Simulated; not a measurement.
# Electronic density of states of Ta₂N

Ta₂N, trigonal, space group P3̄m1 (No. 164), with a = 3.113 Å and c = 4.870 Å. Computed with PBE and spin–orbit coupling (a plane-wave cutoff of 420 eV and 12 × 12 × 8 k-points); the density of states was taken on 24 × 24 × 14 k-points. The curves are smoothed (Gaussian, σ = 0.18 eV). Zero is the Fermi level.

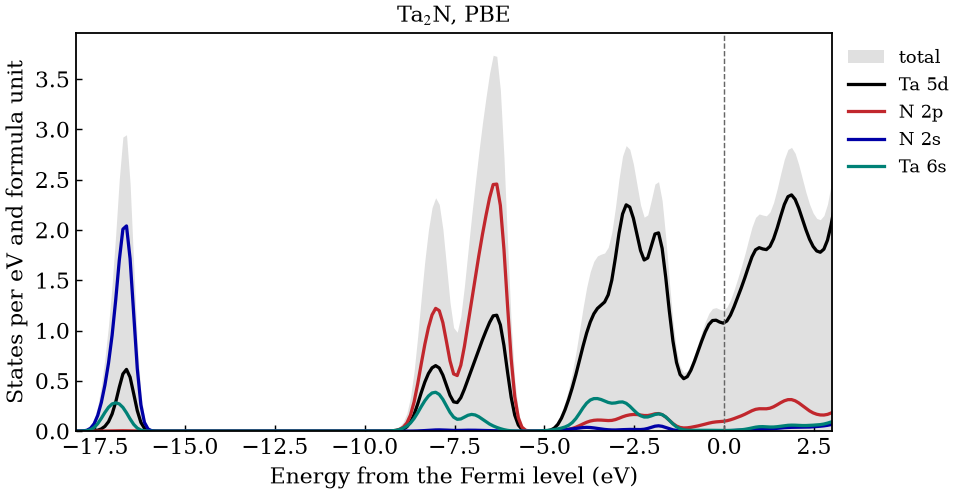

At the Fermi level lie 1.2 states per eV and formula unit, mostly Ta 5d (89 %). That is read off the smoothed curve; the run's unsmoothed value, 1.0, hangs more on the mesh. From the Fermi level filled states run without a break down to −4.8 eV; the lowest 1 eV of this range is mostly Ta 5d (71 %) with Ta 6s (17 %). The tallest filled peak in the plot stands near −6.4 eV and is mostly N 2p (66 %) with Ta 5d (31 %).

Whether Ta₂N takes this structure at room conditions isn't tested here.

Cost of the run (SCF, bands and DOS, PBE, spin-orbit, Ta2N, 3 atoms, k-mesh 12×12×8, cutoff 420 eV, dense mesh 24×24×14): 5.9 min of wall time on 2 threads of Arm Neoverse V2, shared host.
